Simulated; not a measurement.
**Collinear magnetic orders of MnO2 (Pyrolusite)**

Does MnO2 (Pyrolusite) prefer parallel or opposed moments?

Calculated with an electronic-structure code; LDA; plane-wave spin-polarised DFT, collinear, default PAW files, self-consistent single point.

**Measured values to reproduce.**

For MnO2, rutile (bulk crystal), “Local electronic structure of dilute hydrogen in beta-MnO2” (2024, arxiv:2401.02109) quotes earlier work: moment (ordered Mn moment in helical phase) 2.34 μB [Earlier experimental value quoted in discussion; measurement temperature and sample not …].

Most raw output is cut from this account.

## 1. The starting structure

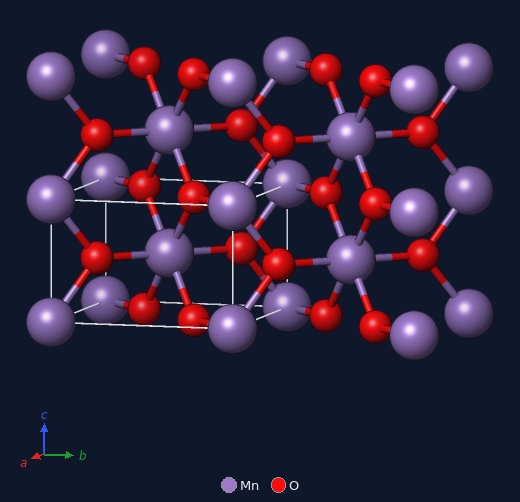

The cell as given, slightly off an axis (manganese light purple, oxygen red). 1×2×2 cells are drawn. Some periodic images of atoms are drawn too.

## 2. Start 1: ferro ++

The density is converged from the given moments; the state reached depends on that start.

All moments start parallel, the simplest order.

The input, input.yaml:

```yaml
crystal:
  lattice:
    - [4.3983, 0.0, 0.0]
    - [0.0, 4.3983, 0.0]
    - [0.0, 0.0, 2.873]
  atoms:
    - { symbol: Mn, position: [0.0, 0.0, 0.0], spin: 4.5 }
    - { symbol: Mn, position: [0.5, 0.5, 0.5], spin: 4.5 }
    - { symbol: O, position: [0.30515, 0.30515, 0.0] }
    - { symbol: O, position: [0.19485, 0.80515, 0.5] }
    - { symbol: O, position: [0.69485, 0.69485, 0.0] }
    - { symbol: O, position: [0.80515, 0.19485, 0.5] }
magnetization:
  spin_polarized: true
kpoints:
  mp_grid: { grid: [6, 6, 10] }
hamiltonian:
  xc: lda
scf:
  occupations: { method: fermi_dirac, width: 0.02 }
  lower_state_search: "off"
checkpoint:
  write: ground.run
  compress: false
  write_wavefunctions: false
  write_every: 100000
```

Command:

```
dft run input.yaml --threads 4 --pin off --max-ram 8192MiB --backend cpu --events-out ev --progress --plain --runs-dir out
```

It took 4.6 s on 4 threads of AMD EPYC 7B13 (Zen 3), shared host; peak memory 0.5 GiB; 13 s of CPU time.

Site moment by atom:

```tsv
atom	site moment (μB)
Mn1	2.31
Mn2	2.31
O3	0.11
O4	0.11
O5	0.11
O6	0.11
```

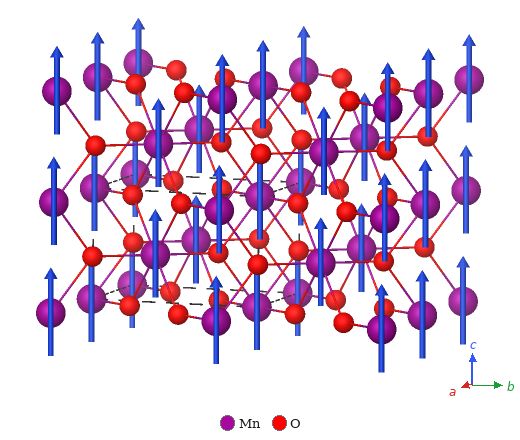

Site moment as arrows, the longest 2.31 μB. Up and down stand for the sign. Arrows give size and sign along the axis of quantisation, drawn up and down the page. 2×2×2 cells are drawn. Some periodic images of atoms are drawn too.

The run ends ferromagnetic, with moments up to 2.31 μB.

## 3. Order 2, typed as antiferro q=(0,0,1/2) +−+−

Wavevectors q are in fractions of the reciprocal vectors of the first cell as typed.

Opposed moments come next; the k mesh has the same density, so that energies compare.

The cell is doubled to 12 atoms to hold this order.

input.yaml, the sections that differ from step 2:

```yaml
crystal:
  lattice:
    - [4.3983, 0.0, 0.0]
    - [0.0, 4.3983, 0.0]
    - [0.0, 0.0, 5.746]
  atoms:
    - { symbol: Mn, position: [0.0, 0.0, 0.0], spin: 4.5 }
    - { symbol: Mn, position: [0.0, 0.0, 0.5], spin: -4.5 }
    - { symbol: Mn, position: [0.5, 0.5, 0.25], spin: 4.5 }
    - { symbol: Mn, position: [0.5, 0.5, 0.75], spin: -4.5 }
    - { symbol: O, position: [0.30515, 0.30515, 0.0] }
    - { symbol: O, position: [0.30515, 0.30515, 0.5] }
    - { symbol: O, position: [0.19485, 0.80515, 0.25] }
    - { symbol: O, position: [0.19485, 0.80515, 0.75] }
    - { symbol: O, position: [0.69485, 0.69485, 0.0] }
    - { symbol: O, position: [0.69485, 0.69485, 0.5] }
    - { symbol: O, position: [0.80515, 0.19485, 0.25] }
    - { symbol: O, position: [0.80515, 0.19485, 0.75] }
kpoints:
  mp_grid: { grid: [6, 6, 5] }
# magnetization, hamiltonian, scf, checkpoint: as in step 2
```

Elapsed: 6.8 s, on 4 threads; peak memory 0.67 GiB; 25 s of CPU time.

Site moment by atom:

```tsv
atom	site moment (μB)
Mn1	2.12
Mn2	-2.12
Mn3	2.12
Mn4	-2.12
O5	-0.01
O6	0.01
O7	-0.01
O8	0.01
O9	-0.01
O10	0.01
O11	-0.01
O12	0.01
```

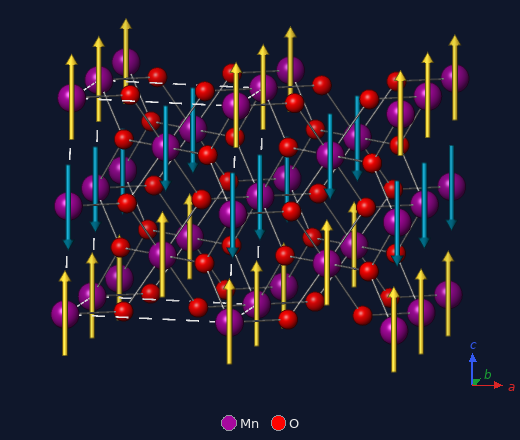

Site moment as arrows, the longest 2.12 μB. Up and down stand for the sign. Arrows give size and sign along the axis of quantisation, drawn up and down the page. The two directions have two colours. 2×2×1 cells are drawn. Some periodic images of atoms are drawn too.

The run ends antiferromagnetic, with moments up to 2.12 μB, 49.3 meV an atom below the first run in free energy.

## 4. Run 3 (antiferro q=(1/2,1/2,0) +−+−)

A self-consistent run from these starting moments shows which magnetic state they lead to.

This order needs a doubled cell of 12 atoms.

This run holds the same structure in another cell (a 4.398 → 8.797 Å, b 4.398 → 6.220 Å, c 5.746 → 2.873 Å, γ 90.0 → 45.0°).

input.yaml, the sections that differ from step 3:

```yaml
crystal:
  lattice:
    - [8.7966, 0.0, 0.0]
    - [4.3983, 4.3983, 0.0]
    - [0.0, 0.0, 2.873]
  atoms:
    - { symbol: Mn, position: [0.0, 0.0, 0.0], spin: 4.5 }
    - { symbol: Mn, position: [0.5, 0.0, 0.0], spin: -4.5 }
    - { symbol: Mn, position: [0.0, 0.5, 0.5], spin: 4.5 }
    - { symbol: Mn, position: [0.5, 0.5, 0.5], spin: -4.5 }
    - { symbol: O, position: [0.0, 0.30515, 0.0] }
    - { symbol: O, position: [0.5, 0.30515, 0.0] }
    - { symbol: O, position: [0.69485, 0.80515, 0.5] }
    - { symbol: O, position: [0.19485, 0.80515, 0.5] }
    - { symbol: O, position: [0.0, 0.69485, 0.0] }
    - { symbol: O, position: [0.5, 0.69485, 0.0] }
    - { symbol: O, position: [0.30515, 0.19485, 0.5] }
    - { symbol: O, position: [0.80515, 0.19485, 0.5] }
kpoints:
  mp_grid: { grid: [3, 6, 10] }
# magnetization, hamiltonian, scf, checkpoint: as in step 3
```

It took 7.7 s on 4 threads; peak memory 0.86 GiB; 28 s of CPU time.

Site moment by atom:

```tsv
atom	site moment (μB)
Mn1	2.14
Mn2	-2.14
Mn3	2.18
Mn4	-2.18
O5	0.08
O6	-0.08
O7	-0.05
O8	0.05
O9	0.08
O10	-0.08
O11	-0.05
O12	0.05
```

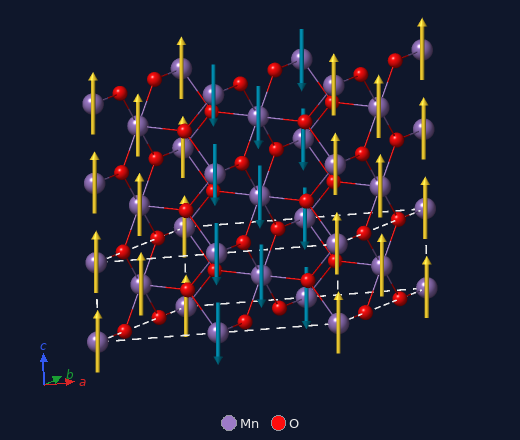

Site moment as arrows, the longest 2.18 μB. Up and down stand for the sign. Arrows give size and sign along the axis of quantisation, drawn up and down the page. The two directions have two colours. 1×1×3 cells are drawn. Some periodic images of atoms are drawn too.

The run ends antiferromagnetic, with moments up to 2.18 μB, 35.2 meV an atom below the first run in free energy.

## 5. Order 4, typed as antiferro q=(0,1/2,0) +−+−

The cell is doubled to 12 atoms to hold this order.

This run holds the same structure in another cell (a 8.797 → 4.398 Å, b 6.220 → 8.797 Å, γ 45.0 → 90.0°).

input.yaml, the sections that differ from step 4:

```yaml
crystal:
  lattice:
    - [4.3983, 0.0, 0.0]
    - [0.0, 8.7966, 0.0]
    - [0.0, 0.0, 2.873]
  atoms:
    - { symbol: Mn, position: [0.0, 0.0, 0.0], spin: 4.5 }
    - { symbol: Mn, position: [0.0, 0.5, 0.0], spin: -4.5 }
    - { symbol: Mn, position: [0.5, 0.25, 0.5], spin: 4.5 }
    - { symbol: Mn, position: [0.5, 0.75, 0.5], spin: -4.5 }
    - { symbol: O, position: [0.30515, 0.152575, 0.0] }
    - { symbol: O, position: [0.30515, 0.652575, 0.0] }
    - { symbol: O, position: [0.19485, 0.402575, 0.5] }
    - { symbol: O, position: [0.19485, 0.902575, 0.5] }
    - { symbol: O, position: [0.69485, 0.347425, 0.0] }
    - { symbol: O, position: [0.69485, 0.847425, 0.0] }
    - { symbol: O, position: [0.80515, 0.097425, 0.5] }
    - { symbol: O, position: [0.80515, 0.597425, 0.5] }
kpoints:
  mp_grid: { grid: [6, 3, 10] }
# magnetization, hamiltonian, scf, checkpoint: as in step 4
```

Elapsed: 9.8 s, on 4 threads; peak memory 0.79 GiB.

The run ends antiferromagnetic, with moments up to 2.19 μB, 33.8 meV an atom below the first run in free energy.

## 6. Energies of the orders

Lowest of the starts tried; no proof of the ground state. Ranking, by row:

```tsv
typed order	final state	order kept	energy over the lowest (meV an atom)	energy (meV a magnetic atom)	largest moment (μB)	net moment (μB a cell)	atoms
antiferro q=(0,0,1/2) +-+-	antiferromagnetic	yes	0	0	2.124	0	12
antiferro q=(1/2,1/2,0) +-+-	antiferromagnetic	yes	14.13	42.4	2.184	0	12
antiferro q=(0,1/2,0) +-+-	antiferromagnetic	yes	15.49	46.46	2.192	0	12
ferro ++	ferromagnetic	yes	49.31	147.9	2.312	5.902	6
```

## 7. Check by the couplings

Couplings from a run on the lowest state (constrained moments), the nearest shells, then any above a tenth of the largest J:

```tsv
pair	distance (Å)	mean J (meV)	range within the shell (meV)
Mn–Mn	2.87	-10.5	0
Mn–Mn	3.43	-5.16	1.9
Mn–Mn	4.40	-0.380	0
Mn–Mn	5.25	-0.647	0
Mn–Mn	5.31	0.673	0.55
Mn–Mn	5.75	-0.959	0
Mn–Mn	6.22	-1.06	2.1
Mn–Mn	6.85	0.393	0.26
```

With E = −Σ J e·e over ordered pairs, summed pair by pair out to 8.18 Å, the orders cost (meV a magnetic atom):

```tsv
typed order	self-consistent	from the couplings
antiferro q=(0,0,1/2) +-+-	0.0	0.0
antiferro q=(1/2,1/2,0) +-+-	42.4	37.2
antiferro q=(0,1/2,0) +-+-	46.5	41.2
ferro ++	147.9	87.1
```

## 8. Results

* lowest state found: antiferromagnetic (typed antiferro q=(0,0,1/2) +−+−)
* largest site moment in that state: 2.12 μB
* net moment a cell in that state: 0 μB
* next state: antiferromagnetic, 42.4 meV a magnetic atom higher

Of the runs that finished, the antiferromagnetic state from the start «antiferro q=(0,0,1/2) +−+−» lies lowest, with moments up to 2.12 μB, 42 meV a magnetic atom below the next, another antiferromagnetic state. A coupling run on the lowest state with moments reads a negative rotation (-53 meV a cell at q = (0.00, 0.00, 0.40) of its cell, a point of a coarse mesh), so another order, collinear or not, may lie lower; for orders in the ranking the self-consistent energies outweigh this reading. The couplings rank the orders as the self-consistent runs do; the largest miss is 60.8 meV, on an order at 148 meV.

Caveats: Only free energies at a smearing of 0.02 eV are compared; with states at the Fermi level the differences shift at zero width. Only 4 distinct end states were reached, which is no proof of the ground state: further patterns and wavevectors are not in the ranking. Computed site moments are spin alone, inside a sphere; measured ones hold the orbital part as well. The cell is a database entry; whether it is the phase that this substance takes at low temperature was not checked, so the results belong to this structure alone. The program's own search for lower states was off in the run that this rests on.

Calculation against experiment:

```
        quantity  measured            LDA
moment (Mn) (μB)      2.34  2.12 (-9.2 %)
```

Measured values from arxiv:2401.02109 (2024).

Verdict: The moment is off by -9.2 %. No cell relaxation is part of this session.

[Logs and program files are shortened in this print: banners, set-up blocks, solver, clock and traceback lines can be left out without a mark of their own.]

[Logs are printed without paths, hosts, clocks, repeated set-up lines and the standing remarks that a program may print on its own settings, such as how far it seeks lower states.]

[Hosts, paths, dates, database ids (printed as entryN), source tags and the programs' standing remarks are cut or masked in the printed files.]

[Where a cell is said to come from a database of computed structures, the database is the Materials Project.]
